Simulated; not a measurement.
# The substitutional impurity Pt_Si in Si3N4 (P6_3/m) at charge 0

How does the lattice of Si3N4 (P6_3/m) respond to Pt_Si at charge 0, and which states lie at the filling edge? The model is a cell of 126 host atoms with 1 Si taken out and 1 Pt put in.

Program: an electronic-structure code. Level of theory: plane-wave PAW DFT, PBEsol; relaxation and single points of a defect supercell. Results are calculated unless marked as measured.

### 1. Set-up

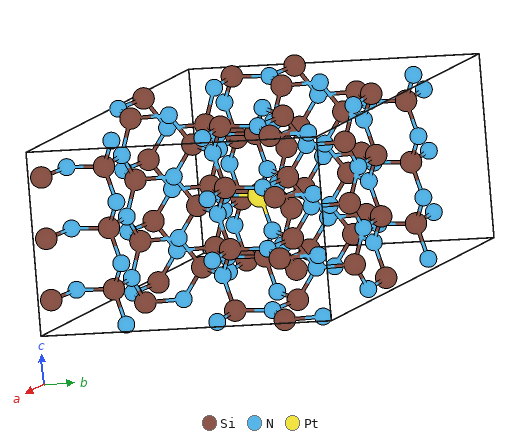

The starting structure, seen slightly off an axis (silicon brown, nitrogen blue, platinum yellow). Some periodic images of atoms are drawn too.

The cell holds 126 atoms: 53 Si, 72 N and 1 Pt. Cell: a = 13.206 Å, b = 13.206 Å, c = 8.731 Å, α = 90.0°, β = 90.0°, γ = 120.0°. It derives from Si3N4 (space group P6_3/m). Nearest the centre at fractional (0.353, 0.473, 0.583): Pt44 at 0.00 Å, N62 at 1.73 Å, N113 at 1.74 Å, N71 at 1.74 Å, N67 at 1.74 Å, Si86 at 2.91 Å, Si2 at 2.91 Å, Si56 at 3.00 Å.

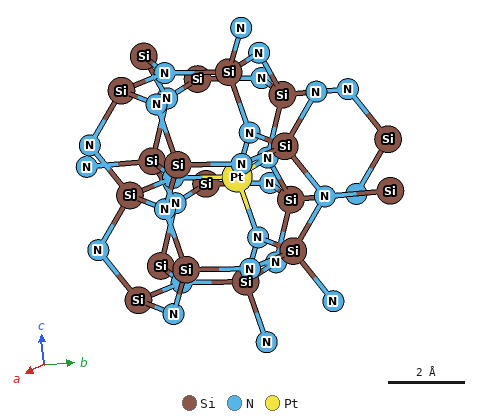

The atoms within 5 Å of the centre.

Known beforehand: the electronic dielectric constant, (4.29, 4.29, 4.37), and the static one, (8.29, 8.29, 8.25), from a response run on this crystal (DFPT, PBEsol) at that run's own cell.

The cell's shortest repeat is 8.7 Å.

### 2. Relaxing the atoms, PBEsol

Random displacements of about 0.05 Å break the site symmetry at the start, so that the relaxation can reach a distorted minimum if there is one. Forces are taken at one point at (¼, ¼, ¼).

File q0.relax/input.yaml:

```yaml
crystal:
  lattice:
    - [11.43668588, 6.60297367, 0.0]
    - [-11.43668588, 6.60297367, 0.0]
    - [0.0, 0.0, 2.91025578]
  atoms:
    - { symbol: Si, position: [0.01950046, 0.80655545, 0.75] }
    - { symbol: Si, position: [0.3528338, 0.47322211, 0.75] }
    - { symbol: Si, position: [0.68616713, 0.13988878, 0.75] }
    - { symbol: Si, position: [0.21294502, 0.01950046, 0.25] }
    - { symbol: Si, position: [0.54627835, 0.68616713, 0.25] }
    - { symbol: Si, position: [0.87961168, 0.3528338, 0.25] }
    - { symbol: Si, position: [0.13988878, 0.45372165, 0.25] }
    - { symbol: Si, position: [0.47322211, 0.12038832, 0.25] }
    - { symbol: Si, position: [0.80655545, 0.78705498, 0.25] }
    - { symbol: Si, position: [0.19344455, 0.21294502, 0.75] }
    - { symbol: Si, position: [0.52677789, 0.87961168, 0.75] }
    - { symbol: Si, position: [0.86011122, 0.54627835, 0.75] }
    - { symbol: Si, position: [0.12038832, 0.6471662, 0.75] }
    - { symbol: Si, position: [0.45372165, 0.31383287, 0.75] }
    - { symbol: Si, position: [0.78705498, 0.98049954, 0.75] }
    - { symbol: Si, position: [0.31383287, 0.86011122, 0.25] }
    - { symbol: Si, position: [0.6471662, 0.52677789, 0.25] }
    - { symbol: Si, position: [0.98049954, 0.19344455, 0.25] }
    - { symbol: "N", position: [0.0, 0.66666667, 0.75] }
    - { symbol: "N", position: [0.33333333, 0.33333333, 0.75] }
    - { symbol: "N", position: [0.66666667, 0.0, 0.75] }
    - { symbol: "N", position: [0.0, 0.33333333, 0.25] }
    - { symbol: "N", position: [0.33333333, 0.0, 0.25] }
    - { symbol: "N", position: [0.66666667, 0.66666667, 0.25] }
    - { symbol: "N", position: [0.21345843, 0.45653274, 0.75] }
    - { symbol: "N", position: [0.54679176, 0.12319941, 0.75] }
    - { symbol: "N", position: [0.8801251, 0.78986608, 0.75] }
    - { symbol: "N", position: [0.09025902, 0.8801251, 0.25] }
    - { symbol: "N", position: [0.42359235, 0.54679176, 0.25] }
    - { symbol: "N", position: [0.75692569, 0.21345843, 0.25] }
    - { symbol: "N", position: [0.12319941, 0.57640765, 0.25] }
    - { symbol: "N", position: [0.45653274, 0.24307431, 0.25] }
    - { symbol: "N", position: [0.78986608, 0.90974098, 0.25] }
    - { symbol: "N", position: [0.21013392, 0.09025902, 0.75] }
    - { symbol: "N", position: [0.54346726, 0.75692569, 0.75] }
    - { symbol: "N", position: [0.87680059, 0.42359235, 0.75] }
    - { symbol: "N", position: [0.1198749, 0.21013392, 0.25] }
    - { symbol: "N", position: [0.45320824, 0.87680059, 0.25] }
    - { symbol: "N", position: [0.78654157, 0.54346726, 0.25] }
    - { symbol: "N", position: [0.24307431, 0.78654157, 0.75] }
    - { symbol: "N", position: [0.57640765, 0.45320824, 0.75] }
    - { symbol: "N", position: [0.90974098, 0.1198749, 0.75] }
  supercell: [1, 1, 3]
  defects: [{ substitution: { at: 43, symbol: Pt } }]
basis:
  ecutwfc: 420
  xc_grid: 2
hamiltonian:
  xc: pbesol
  pseudopotentials: { kind: paw, paw: { folder: soft_1 }, xc_functional: pbe }
kpoints:
  mp_grid: { grid: [1, 1, 1], shift: [0.25, 0.25, 0.25] }
scf:
  occupations: { method: fixed }
  max_iter: 80
output:
  forces: true
  charged_corrections: { epsilon: [4.29, 4.29, 4.37], static_epsilon: [8.29, 8.29, 8.25] }
relax:
  f_tol: 0.02
  max_steps: 80
  random_displacement: { amplitude: 0.05, seed: 7480 }
checkpoint:
  write: "../q0.relax.run"
  compress: false
  write_wavefunctions: true
  write_every: 100000
```

Started as:

```sh
$ dft run input.yaml --threads 4 --pin off --max-ram 15073MiB --backend cpu --events-out ev --progress --plain --runs-dir out
```

Numbers of over 12 decimals in the logs are rounded to 6 here.

Log:

```text
[... repeated set-up lines and file paths are left out, and long positions are rounded to six places ...]
Engine: dft, aarch64-unknown-linux-gnu
Pseudopotentials: kind: paw
Pseudopotential: Si, paw, valence charge 4, recommended cutoff 420 eV (normal), soft_1/Si.paw
Pseudopotential: N, paw, valence charge 5, recommended cutoff 420 eV (normal), soft_1/N.paw
Pseudopotential: Pt, paw, valence charge 18, recommended cutoff 420 eV (normal), soft_1/Pt.paw
Functional definition: PBEsol
  exchange = pbesol_x
  correlation = pbesol_c
Crystal: 126 atoms, lattice volume = 1318.628 Å³
Basis set: ecut = 420 eV, 25805 PW (Γ), exchange–correlation on 180×180×120 points (8 copies of the dense FFT grid, shifted against one another)
Bands: 421, of which v1, the nominal top of the filled ones, is band 295 counted from 1 (294 counted from 0)
Symmetry: 1 space group operations
k-points: 1
Non-local potential: Si, projectors of the file, l = 0: 2, l = 1: 2, l = 2: 1
Non-local potential: N, projectors of the file, l = 0: 2, l = 1: 2, l = 2: 1
Non-local potential: Pt, projectors of the file, l = 0: 3, l = 1: 2, l = 2: 2, l = 3: 1
PAW form: soft (Blöchl's): semilocal exchange-correlation on the pseudo side does not see the compensation charge
PAW frozen core: Si, regenerated for the run's functional, and the local potential with it (the file was generated under x = pbe(κ = 0.804, μ = 0.219515), c = pbe(β = 0.066725))
PAW frozen core: N, regenerated for the run's functional, and the local potential with it (the file was generated under x = pbe(κ = 0.804, μ = 0.219515), c = pbe(β = 0.066725))
PAW frozen core: Pt, regenerated for the run's functional, and the local potential with it (the file was generated under x = pbe(κ = 0.804, μ = 0.219515), c = pbe(β = 0.066725))
PAW one-centre angular grid: Si, 110 points (default); XC on 64 Gauss nodes
PAW one-centre angular grid: N, 110 points (default); XC on 64 Gauss nodes
PAW one-centre angular grid: Pt, 590 points (default); XC on 64 Gauss nodes
Initial density: superposition of atomic densities (chi_scale 0.1, normalization cell, long waves kept (reshape's long-wave potential 0.10 eV rms))
Initial wavefunctions: pseudopotential atomic-orbital guess
Functional: x = pbesol(κ = 0.804, μ = 0.123457), c = pbesol(β = 0.046)
SCF iter   1: F=—  HF=-72807.500274 eV  |F-HF|=—  |Δ(HF+E_count)|=         —  Δρ=1.49e-1  dr2=3.08e2  ethr=3.10e-3  ⟨swp⟩=6.0  Hψ=1664  notcnv=0  defer=124
preconditioner: auto → Resta (q_TF=auto, 2.386 Å⁻¹)  ε∞=3.6  [insulator: Δε(μ)=0.123 eV  Ē_g=15.264 eV  n_scr=282 (ndim 8)  ℏωp=24.7 eV  f_vac=0.011  ε∞_Penn≈3.6]
SCF iter   2: F=—  HF=-72715.142367 eV  |F-HF|=—  |Δ(HF+E_count)|=    9.24e1  Δρ=5.07e-2  dr2=2.02e1  ethr=3.10e-3  ⟨swp⟩=4.0  Hψ=951  notcnv=0  defer=124
SCF iter   3: F=—  HF=-72711.876129 eV  |F-HF|=—  |Δ(HF+E_count)|=    3.27e0  Δρ=2.77e-2  dr2=6.79e0  ethr=3.10e-3  ⟨swp⟩=3.0  Hψ=727  notcnv=0  defer=124
SCF iter   4: F=—  HF=-72711.526470 eV  |F-HF|=—  |Δ(HF+E_count)|=   3.50e-1  Δρ=1.89e-2  dr2=4.84e0  ethr=1.15e-3  ⟨swp⟩=3.0  Hψ=727  notcnv=0  defer=124
SCF iter   5: F=—  HF=-72710.729113 eV  |F-HF|=—  |Δ(HF+E_count)|=   7.97e-1  Δρ=6.34e-3  dr2=3.86e-1  ethr=8.21e-4  ⟨swp⟩=3.0  Hψ=581  notcnv=0  defer=124
SCF iter   6: F=—  HF=-72710.823250 eV  |F-HF|=—  |Δ(HF+E_count)|=   9.41e-2  Δρ=1.19e-2  dr2=1.25e0  ethr=6.54e-5  ⟨swp⟩=3.0  Hψ=728  notcnv=0  defer=124
SCF iter   7: F=—  HF=-72710.725602 eV  |F-HF|=—  |Δ(HF+E_count)|=   9.76e-2  Δρ=3.60e-3  dr2=1.17e-1  ethr=6.54e-5  ⟨swp⟩=3.0  Hψ=596  notcnv=0  defer=124
SCF iter   8: F=—  HF=-72710.737577 eV  |F-HF|=—  |Δ(HF+E_count)|=   1.20e-2  Δρ=4.19e-3  dr2=1.41e-1  ethr=1.99e-5  ⟨swp⟩=3.0  Hψ=305  notcnv=0  defer=124
SCF iter   9: F=—  HF=-72710.738344 eV  |F-HF|=—  |Δ(HF+E_count)|=   7.67e-4  Δρ=1.95e-3  dr2=3.45e-2  ethr=1.99e-5  ⟨swp⟩=2.0  Hψ=302  notcnv=0  defer=123
SCF iter  10: F=—  HF=-72710.739177 eV  |F-HF|=—  |Δ(HF+E_count)|=   8.33e-4  Δρ=1.49e-3  dr2=1.86e-2  ethr=5.84e-6  ⟨swp⟩=2.0  Hψ=302  notcnv=0  defer=123
SCF iter  11: F=—  HF=-72710.739272 eV  |F-HF|=—  |Δ(HF+E_count)|=   9.51e-5  Δρ=8.75e-4  dr2=6.51e-3  ethr=3.16e-6  ⟨swp⟩=1.0  Hψ=300  notcnv=0  defer=122
SCF iter  12: F=—  HF=-72710.739072 eV  |F-HF|=—  |Δ(HF+E_count)|=   2.00e-4  Δρ=1.22e-4  dr2=1.96e-4  ethr=1.10e-6  ⟨swp⟩=1.0  Hψ=421  notcnv=0  defer=122
SCF iter  13: F=—  HF=-72710.739250 eV  |F-HF|=—  |Δ(HF+E_count)|=   1.77e-4  Δρ=1.83e-4  dr2=3.18e-4  ethr=3.32e-8  ⟨swp⟩=2.0  Hψ=592  notcnv=0  defer=122
SCF iter  14: F=—  HF=-72710.739268 eV  |F-HF|=—  |Δ(HF+E_count)|=   1.82e-5  Δρ=5.52e-5  dr2=2.66e-5  ethr=3.32e-8  ⟨swp⟩=2.0  Hψ=357  notcnv=0  defer=122
SCF iter  15: F=-72710.739270 eV  HF=-72710.739271 eV  |F-HF|=7.29e-7  |Δ(HF+E_count)|=   2.78e-6  Δρ=1.67e-5  dr2=2.69e-6  ethr=1.69e-9  ⟨swp⟩=4.0  Hψ=1014  notcnv=0
SCF 1 converged in 15 iterations: F = -72710.739270 eV  dr2 = 2.69e-6
  greatest PAW one-centre occupation: 1.000 electrons in one spin orbital (limit 2), on the Pt atom at site 43 (counted from 0), in its partial waves of l = 0
relax step   1: F+E_penalty+E_count = -72710.73926983 eV  Δ(F+E_penalty+E_count) = +0.000e0 eV  max|allowed force component| = 8.375e0 eV/Å  Δτ_max = 0.0000 Å  (15 SCF iters, dr2 threshold 1.00e-5 eV, accepted)
[... the SCF cycles and remarks between the steps are left out from here to the last step ...]
relax step   2: F+E_penalty+E_count = -72716.86868734 eV  Δ(F+E_penalty+E_count) = -6.129e0 eV  max|allowed force component| = 2.821e0 eV/Å  Δτ_max = 0.1525 Å  (11 SCF iters, dr2 threshold 1.00e-4 eV, accepted)
relax step   3: F+E_penalty+E_count = -72719.25492648 eV  Δ(F+E_penalty+E_count) = -2.386e0 eV  max|allowed force component| = 1.559e0 eV/Å  Δτ_max = 0.2000 Å  (8 SCF iters, dr2 threshold 1.00e-4 eV, accepted)
relax step   4: F+E_penalty+E_count = -72719.64125570 eV  Δ(F+E_penalty+E_count) = -3.863e-1 eV  max|allowed force component| = 6.378e-1 eV/Å  Δτ_max = 0.2000 Å  (6 SCF iters, dr2 threshold 1.00e-4 eV, accepted)
relax step   5: F+E_penalty+E_count = -72719.77254904 eV  Δ(F+E_penalty+E_count) = -1.313e-1 eV  max|allowed force component| = 2.941e-1 eV/Å  Δτ_max = 0.0600 Å  (6 SCF iters, dr2 threshold 6.81e-5 eV, accepted)
relax step   6: F+E_penalty+E_count = -72719.77040423 eV  Δ(F+E_penalty+E_count) = +2.145e-3 eV  max|allowed force component| = 8.737e-1 eV/Å  Δτ_max = 0.2000 Å  (7 SCF iters, dr2 threshold 1.45e-5 eV, rejected (line search))
relax step   7: F+E_penalty+E_count = -72719.84915249 eV  Δ(F+E_penalty+E_count) = -7.660e-2 eV  max|allowed force component| = 2.534e-1 eV/Å  Δτ_max = 0.0974 Å  (9 SCF iters, accepted)
relax step   8: F+E_penalty+E_count = -72719.84694698 eV  Δ(F+E_penalty+E_count) = +2.206e-3 eV  max|allowed force component| = 5.764e-1 eV/Å  Δτ_max = 0.0185 Å  (5 SCF iters, dr2 threshold 1.37e-5 eV, rejected (line search))
relax step   9: F+E_penalty+E_count = -72719.85351061 eV  Δ(F+E_penalty+E_count) = -4.358e-3 eV  max|allowed force component| = 7.190e-2 eV/Å  Δτ_max = 0.0088 Å  (8 SCF iters, accepted)
relax step  10: F+E_penalty+E_count = -72719.85545102 eV  Δ(F+E_penalty+E_count) = -1.940e-3 eV  max|allowed force component| = 3.519e-2 eV/Å  Δτ_max = 0.0272 Å  (7 SCF iters, dr2 threshold 4.16e-7 eV, accepted)
SCF iter   1: F=—  HF=-72719.856868 eV  |F-HF|=—  |Δ(HF+E_count)|=         —  Δρ=3.82e-4  dr2=1.07e-3  ethr=2.05e-6  ⟨swp⟩=5.0  Hψ=805  notcnv=0  defer=124
SCF iter   2: F=—  HF=-72719.856610 eV  |F-HF|=—  |Δ(HF+E_count)|=   2.58e-4  Δρ=1.92e-4  dr2=2.68e-4  ethr=1.82e-7  ⟨swp⟩=2.0  Hψ=491  notcnv=0  defer=124
SCF iter   3: F=—  HF=-72719.856538 eV  |F-HF|=—  |Δ(HF+E_count)|=   7.19e-5  Δρ=8.75e-5  dr2=1.03e-4  ethr=4.54e-8  ⟨swp⟩=2.0  Hψ=595  notcnv=0  defer=120
SCF iter   4: F=—  HF=-72719.856547 eV  |F-HF|=—  |Δ(HF+E_count)|=   9.16e-6  Δρ=1.62e-5  dr2=2.00e-6  ethr=1.75e-8  ⟨swp⟩=2.0  Hψ=524  notcnv=0  defer=120
SCF iter   5: F=—  HF=-72719.855740 eV  |F-HF|=—  |Δ(HF+E_count)|=   8.07e-4  Δρ=6.73e-6  dr2=7.35e-7  ethr=3.40e-10  ⟨swp⟩=2.0  Hψ=595  notcnv=0  defer=120
SCF iter   6: F=—  HF=-72719.855740 eV  |F-HF|=—  |Δ(HF+E_count)|=   2.97e-8  Δρ=2.81e-6  dr2=1.23e-7  ethr=1.25e-10  ⟨swp⟩=2.0  Hψ=595  notcnv=0  defer=120
SCF iter   7: F=-72719.855740 eV  HF=-72719.855740 eV  |F-HF|=4.57e-9  |Δ(HF+E_count)|=   5.75e-9  Δρ=1.06e-6  dr2=1.64e-8  ethr=1.69e-11  ⟨swp⟩=4.0  Hψ=1182  notcnv=0
SCF 11 converged in 7 iterations: F = -72719.855740 eV  dr2 = 1.64e-8
relax step  11: F+E_penalty+E_count = -72719.85574038 eV  Δ(F+E_penalty+E_count) = -2.894e-4 eV  max|allowed force component| = 1.559e-2 eV/Å  Δτ_max = 0.0054 Å  (7 SCF iters, accepted)
NSCF: frozen V_eff on 1 k-points
the band table was solved once a step of the walk had ended and its energy, with any forces and stress, was formed, with the checks that follow a solve (2178 applications of the Hamiltonian). They found nothing against the state; [...]
SCF converged after 7 iterations
Free energy (F): -72719.855740 eV
Harris-Foulkes:  -72719.855740 eV  (|F-HF|=4.57e-9)
Internal energy: -72719.855740 eV  (E = F + TS)
E sigma→0 (E₀):  -72719.855740 eV
Fermi energy:    8.873630 eV
--- Per-component energies (eV) ---
  E_band       = 160.222716
  E_kinetic    = 12499.584922
  E_local      = -21636.245723  (includes V_loc(G=0)·N_el)
  E_nonlocal   = 3860.561224
  E_hartree    = 7851.582686
  E_xc         = -7546.955118
  E_vxc        = -8351.820169  (∫ρ·V_xc dr)
  E_paw        = -44642.084539  (= ΣΔE_a)
  E_vpaw       = -1915.089885  (= ΣTr[D̂ρ^β])
  E_aug_tail   = 0.065438  (compensation charges beyond the density's cutoff)
  E_ewald      = -23110.347493
  E_core_change = 3.982863  (= ΣΔE_core)
  E_smearing   = -0.000000  (= −TS)
  E_closure    = 0.000000  (closes the sum)
  Σ components = -72719.855740   (vs F -72719.855740, Δ=0.00e0)
--- Forces (eV/Å), atoms counted from 1 ---
  atom   1  Si    -0.00177856    -0.00100346     0.00074199
  atom   2  Si    -0.00200277    -0.00007739    -0.00570736
  [... 41 atoms left out ...]
  atom  44  Pt    -0.00189070    -0.01289974    -0.00076007
  [... 2 atoms left out ...]
  atom  47  Si    -0.00027911     0.00541119    -0.00384153
  [... 4 atoms left out ...]
  atom  52  Si    -0.00323167    -0.00924642     0.00088550
  [... 3 atoms left out ...]
  atom  56  Si    -0.01207457     0.00540364     0.00143866
  [... 5 atoms left out ...]
  atom  62  N      0.01559160     0.00406485     0.00300792
  [... 4 atoms left out ...]
  atom  67  N      0.00203081     0.00437318     0.00108745
  [... 3 atoms left out ...]
  atom  71  N      0.00383248    -0.00333898     0.00647316
  [... 14 atoms left out ...]
  atom  86  Si    -0.00069673    -0.00187809     0.00278657
  [... 26 atoms left out ...]
  atom 113  N      0.00447460     0.00072613    -0.00468858
  [... 13 atoms left out ...]
  max |Σ_I F_I| component: 3.36e-5 eV/Å
--- Band table (eV) ---
  k-point 0: bands = ["-90.7969", "-45.2168", "-44.8197", "-44.6947", [... 413 left out ...] "17.2690", "17.2788", "17.3344", "17.3445"]
--- Relaxed structure (11 steps of the walk, 9 accepted, 0 SCFs on fresh bases) ---
  F+E_penalty+E_count = -72719.85574038 eV   max|allowed force component| = 1.559e-2 eV/Å
  atoms:
    - { symbol: Si, position: [0.018790, 0.803704, 0.248651] }
    - { symbol: Si, position: [0.354081, 0.480090, 0.251051] }
    [... 41 atoms left out ...]
    - { symbol: Pt, position: [0.375546, 0.459426, 0.583413] }
    [... 2 atoms left out ...]
    - { symbol: Si, position: [0.552354, 0.697635, 0.415299] }
    [... 4 atoms left out ...]
    - { symbol: Si, position: [0.177462, 0.193744, 0.583023] }
    [... 3 atoms left out ...]
    - { symbol: Si, position: [0.453389, 0.302399, 0.583002] }
    [... 5 atoms left out ...]
    - { symbol: N, position: [0.321718, 0.298858, 0.582674] }
    [... 4 atoms left out ...]
    - { symbol: N, position: [0.212007, 0.442722, 0.583255] }
    [... 3 atoms left out ...]
    - { symbol: N, position: [0.423829, 0.571081, 0.404724] }
    [... 14 atoms left out ...]
    - { symbol: Si, position: [0.354097, 0.480213, 0.915446] }
    [... 26 atoms left out ...]
    - { symbol: N, position: [0.423734, 0.571329, 0.761865] }
    [... 13 atoms left out ...]
```

Elapsed: 6.1 min, on 4 threads of Arm Neoverse V1, shared host; peak memory 3.2 GiB.

The steps of the relaxation:

```csv
step,energy less that of the first step (eV),largest force component (eV/Å)
1,0.0000,8.3752
2,-6.1294,2.8211
3,-8.5157,1.5590
4,-8.9020,0.6378
5,-9.0333,0.2941
6,-9.0311,0.8737
7,-9.1099,0.2535
8,-9.1077,0.5764
9,-9.1142,0.0719
10,-9.1162,0.0352
11,-9.1165,0.0156
```

Relaxation steps 6, 8 were tried and not accepted.

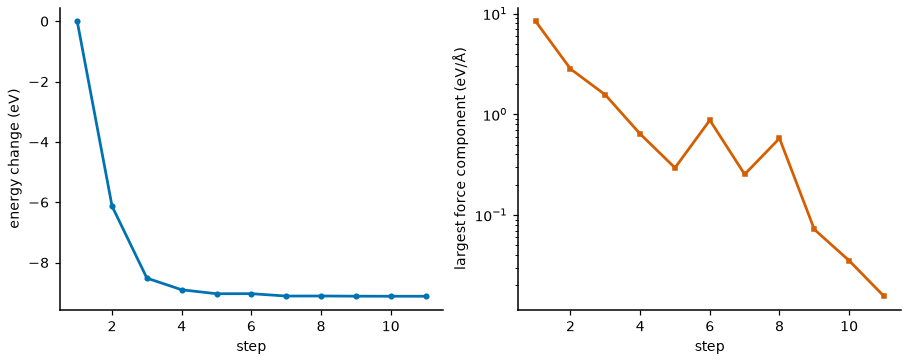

Energy and largest force along the relaxation.

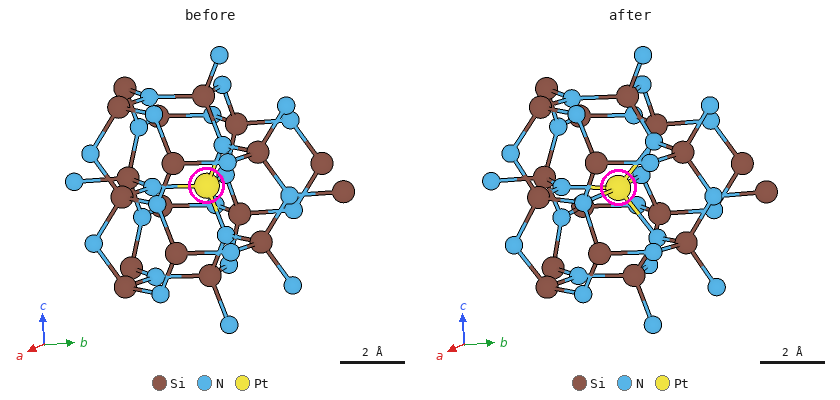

Before and after: the atoms that start within 5 Å of the centre. Pt44, which moves most, is ringed if it is among them.

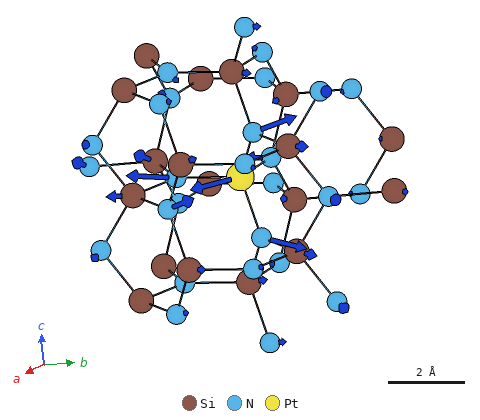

Displacements in the relaxation from the typed sites near the centre, exaggerated, the mean shift taken out; the longest in the cell stands for 0.42 Å.

The atoms that moved most (Å, from the sites as typed, ahead of the random displacement, the mean shift of all atoms taken out):

```csv
atom,dx,dy,dz,length
Pt44,0.418,0.058,0.002,0.422
N62,0.262,-0.306,-0.004,0.402
N113,-0.279,0.162,0.105,0.339
N71,-0.275,0.161,-0.103,0.335
N83,-0.254,-0.110,0.000,0.277
Si52,0.037,-0.234,-0.001,0.237
N76,0.032,-0.192,0.000,0.195
N67,0.141,-0.102,0.001,0.174
```

The largest force component ends at 0.0156 eV/Å, within the tolerance of 0.02 eV/Å. The energy fell by 9.12 eV, counted from the randomly displaced start.

Neighbours of Pt44 at the end:

```csv
atom,distance (Å)
N62,1.869
N71,2.019
N113,2.019
N67,2.058
N83,2.419
Si56,2.737
Si86,2.939
Si2,2.942
```

[end of part 1 of 2]

[Logs are printed without paths, hosts, clocks, repeated set-up lines and the standing remarks that a program may print on its own settings, such as how far it seeks lower states.]

[Hosts, paths, dates, database ids (printed as entryN), source tags and the programs' standing remarks are cut or masked in the printed files.]

[A defect's name tells the site on which it was built; relaxed atoms can leave that site.]

[For some hosts the program warned that the k-mesh of the response run may be too coarse for force constants and the static dielectric constant; such warnings are not shown here.]
